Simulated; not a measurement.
## Single-point calculation, with input and output: C2H6MoO2

System: C2H6MoO2.
Method: RKS r2SCAN50-d3bj/STO-3G.

The geometry comes from this level: r2SCAN-D4/def2-SVP. Figures and captions count atoms from 1; the log counts them from 0 in places.

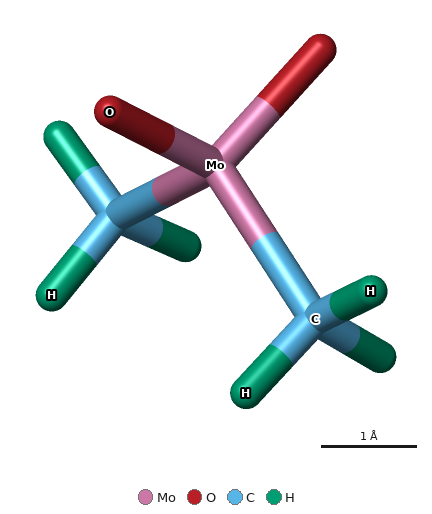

**Figure 1.** The structure (stick view, seen at a tilt). Sticks mark near contacts. Bond lengths as drawn: C–H 1.10 to 1.11 Å, C–Mo 2.10 Å and Mo–O 1.69 Å.

## Input
```yaml
crystal:
  periodic: [false, false, false]
  atoms:
    - {symbol: Mo, position_ang: [0.651094, 0.001827, 0.449813]}
    - {symbol: O, position_ang: [0.662264, 0.003693, 2.136711]}
    - {symbol: O, position_ang: [2.232754, 0.004909, -0.136795]}
    - {symbol: C, position_ang: [-0.312465, 1.741679, -0.213266]}
    - {symbol: H, position_ang: [0.154768, 2.659010, 0.179947]}
    - {symbol: H, position_ang: [-1.362811, 1.708610, 0.128828]}
    - {symbol: H, position_ang: [-0.277866, 1.772227, -1.316701]}
    - {symbol: C, position_ang: [-0.303277, -1.743520, -0.211997]}
    - {symbol: H, position_ang: [-0.359424, -1.711099, -1.315271]}
    - {symbol: H, position_ang: [-1.321234, -1.779602, 0.214741]}
    - {symbol: H, position_ang: [0.236188, -2.657734, 0.084001]}
basis:
  gaussian: {orbitals: STO-3G}
hamiltonian: {xc: {name: r2SCAN50}, dispersion: d3bj}
scf: {omitted_lower_state_checks: [starts]}
output: {forces: true}
```

Hardware: 4 threads of Arm Neoverse V2, 95 GiB of memory available, shared host.

Launch command:
```bash
dft run in.yaml --threads 4 --pin off --events-out ev --progress --plain --max-ram 3916MiB
```

## Log
```
Warning: the engine holds no damping parameters fitted to this dispersion correction and functional, so the run takes those fitted to r2scan50 beside the three-body term, which d3bj leaves out (hamiltonian.dispersion, under Limitations)
Functional definition: r2SCAN50
  name "r2SCAN50"
  cite "Bursch, Neugebauer, Ehlert & Grimme, J. Chem. Phys. 156, 134105 (2022) doi:10.1063/5.0086040"
  cite "Furness, Kaplan, Ning, Perdew & Sun, J. Phys. Chem. Lett. 11, 8208 (2020) doi:10.1021/acs.jpclett.0c02405"
  cite "Furness, Kaplan, Ning, Perdew & Sun, J. Phys. Chem. Lett. 11, 9248 (2020) doi:10.1021/acs.jpclett.0c03077"
  parent r2scan
  parameter a = 0.5
  parameter k0 = 0.174
  parameter k1 = 0.065
  parameter a1 = 4.9479
  exchange = (1 - a)*r2scan_x(k0 = k0, k1 = k1, a1 = a1) + a*exact_x
  correlation = r2scan_c
these checks for a lower state are left out or cut short: starts
704 factors; integrals over basis functions are off by at most 3.3e-4 eV
mean field evaluation 1: about -113331.7928 eV, gradient 6.2e1 eV
mean field evaluation 2: about -113233.1450 eV, gradient 2.2e2 eV
mean field evaluation 4: about -113342.0440 eV, gradient 3.7e0 eV
mean field evaluation 8: about -113342.0625 eV, gradient 3.0e-1 eV
mean field evaluation 16: about -113342.0629 eV, gradient 3.8e-5 eV
mean field -113342.06290618 eV, -4165.2439857925 hartree, gradient 4.5e-5 eV, S^2 0.000000; 0 other end points of the search recorded, 0 dependent functions left out
the calculation of the forces begins
reference -113342.06290979 eV, -4165.2439859251 hartree; 38, 38 occupied and 15, 15 virtual orbitals, 704 factors
Total energy: -113342.15799934 eV, -4165.2474804019 hartree
Atom 0 at     0.651094     0.001827     0.449813 Å, force     3.432802     0.012765     2.370344 eV/Å
Atom 1 at     0.662264     0.003693     2.136711 Å, force     0.539927    -0.005144    -4.733260 eV/Å
Atom 2 at     2.232754     0.004909    -0.136795 Å, force    -4.236220    -0.007324     2.180356 eV/Å
Atom 3 at    -0.312465     1.741679    -0.213266 Å, force    -0.011436    -0.139757     0.020758 eV/Å
Atom 4 at     0.154768     2.659010     0.179947 Å, force    -0.334430    -0.551697    -0.284419 eV/Å
Atom 5 at    -1.362811     1.708610     0.128828 Å, force     0.657531     0.161813    -0.380467 eV/Å
Atom 6 at    -0.277866     1.772227    -1.316701 Å, force    -0.179360     0.111437     0.736227 eV/Å
Atom 7 at    -0.303277    -1.743520    -0.211997 Å, force     0.015551     0.139242    -0.019223 eV/Å
Atom 8 at    -0.359424    -1.711099    -1.315271 Å, force    -0.119240    -0.162021     0.750737 eV/Å
Atom 9 at    -1.321234    -1.779602     0.214741 Å, force     0.623881    -0.108505    -0.430448 eV/Å
Atom 10 at     0.236188    -2.657734     0.084001 Å, force    -0.389006     0.549192    -0.210605 eV/Å
Dipole moment:    -0.249375    -0.000826    -0.172339 e Å
Checks for a lower state left out: starts
```

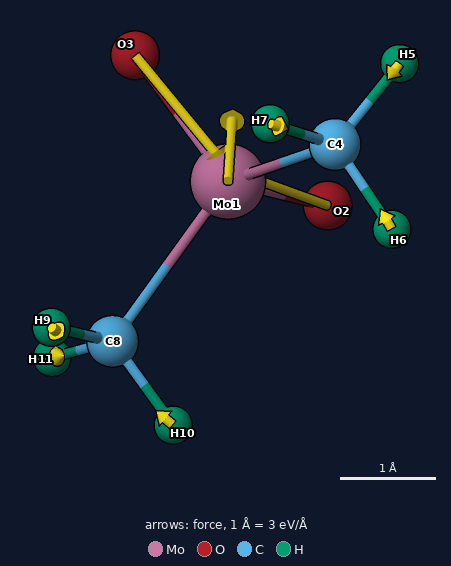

**Figure 2.** Forces on the atoms as yellow arrows (ball-and-stick view, seen at a tilt; atoms are numbered from 1 in the order of the input); the smallest are left out. The largest act on O2, O3 (4.76 eV/Å); Mo1 (4.17 eV/Å). The geometry is not a stationary point of this energy.

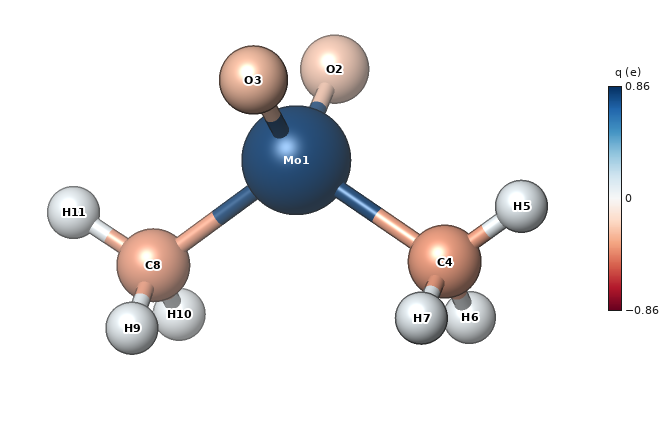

**Figure 3.** Mulliken charges, as the colour of each atom (ball-and-stick view, seen at a tilt; atoms are numbered from 1 in the order of the input; Mulliken charges depend strongly on the basis). By element: Mo +0.82, O −0.25, C −0.37 and H +0.07 to +0.08 e.

## Results in brief

| quantity | value |
| --- | --- |
| outcome | converged |
| total energy | −113342.1580 eV |
| mean-field energy | −113342.0629 eV |
| dispersion energy | −0.0951 eV |
| SCF solution under orbital rotations | stable |
| largest force (length of the vector) | 4.764 eV/Å |
| dipole moment | 1.46 D |
| wall time | 2 s (CPU time 7 s) |
| peak memory | 0.17 GiB |

## Remarks

Warnings of the run: the dispersion correction has no parameters fitted for this combination and takes those fitted for R2SCAN50 with other terms.
